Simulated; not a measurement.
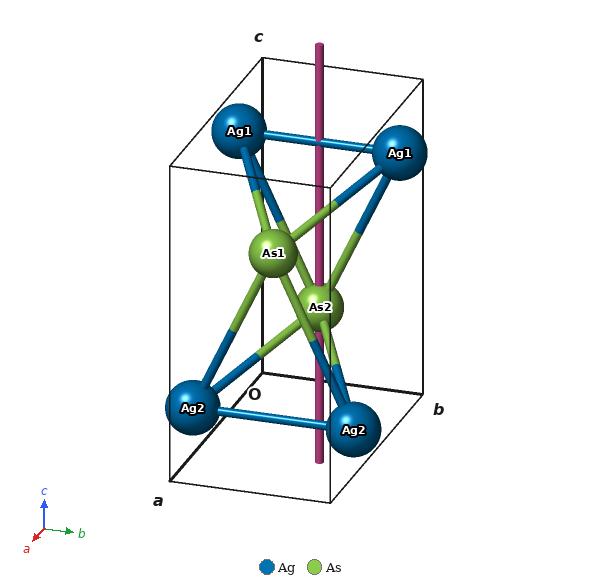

The coloured rod is the axis of a symmetry operation of the crystal. Crystal: AgAs, the input geometry of an electronic-structure calculation (not necessarily at equilibrium). All values are computed from the atomic coordinates in the standard setting (tolerance 0.002 Å).

a = 4.621 Å, b = 2.728 Å, c = 5.526 Å, α = 90.00°, β = 90.00°, γ = 90.00°.

| atom | x | y | z |
| --- | --- | --- | --- |
| Ag1 | 0.2500 | 0.0000 | 0.8525 |
| Ag2 | 0.7500 | 0.0000 | 0.1475 |
| As1 | 0.7500 | 0.5000 | 0.6713 |
| As2 | 0.2500 | 0.5000 | 0.3287 |

Take the operation x, y, z → −x+1/2, −y+1, z.

What kind of operation is it, and where does it lie?

It is a 2-fold rotation, about the line along [0 0 1] through (1/4, 1/2, 1/2).

Onto which atom does it carry each atom (up to whole multiples of a, b and c)?

Ag1 → Ag1, Ag2 → Ag2, As1 → As1, As2 → As2.

What is the crystal's space group?

Pmma (No. 51).

The LDA cell relaxation behind this (4 atoms in its input) was stopped at its time limit after 1.9 min of wall time on one thread (processor not recorded). The program was a development build.
